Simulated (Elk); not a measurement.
A periodic structure is given below.

```yaml
crystal:
  lattice:
    - [3.51805, 0.00000, 0.00000]
    - [-1.75903, 3.04672, 0.00000]
    - [0.00000, 0.00000, 5.44608]
  atoms:
    - { symbol: Lu, position: [0.33333, 0.66667, 0.25000] }
    - { symbol: Lu, position: [0.66667, 0.33333, 0.75000] }
```

### What crystal do these data define?

The element is lutetium. The lattice is primitive hexagonal and the space group P6_3/mmc (No. 194). Its structure type: hexagonal close-packed (Mg type). The cell holds two atoms. The coordination shell of Lu holds twelve Lu in an anticuboctahedral arrangement at 3.40 to 3.52 Å. The bonds build a three-dimensional framework.

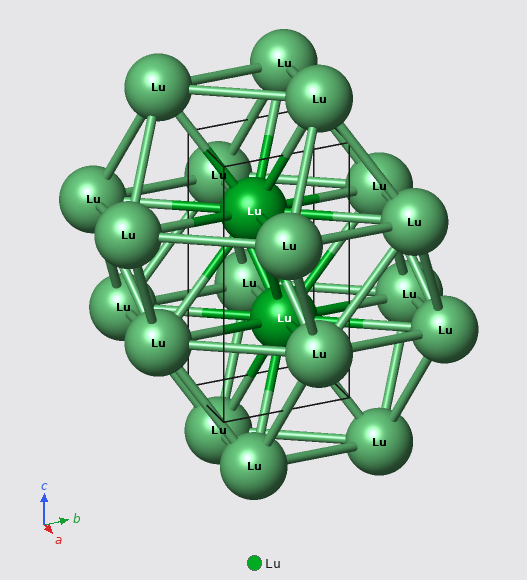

View slightly off an axis, drawn as a ball-and-stick model. Thin lines show the conventional unit cell, with boundary atoms drawn in all their periodic places. The bonded neighbours beyond the faces are included, in fainter colours.

Provenance: a structure listed in the Materials Project. Earlier steps of the study may have refined or changed the cell and positions. A calculation with Elk used it as input.

Run time: the Elk run behind this (2 atoms in its input) took 61 s (wall time) on one thread (processor not recorded). Launch command: `OMP_NUM_THREADS=1 elk`.
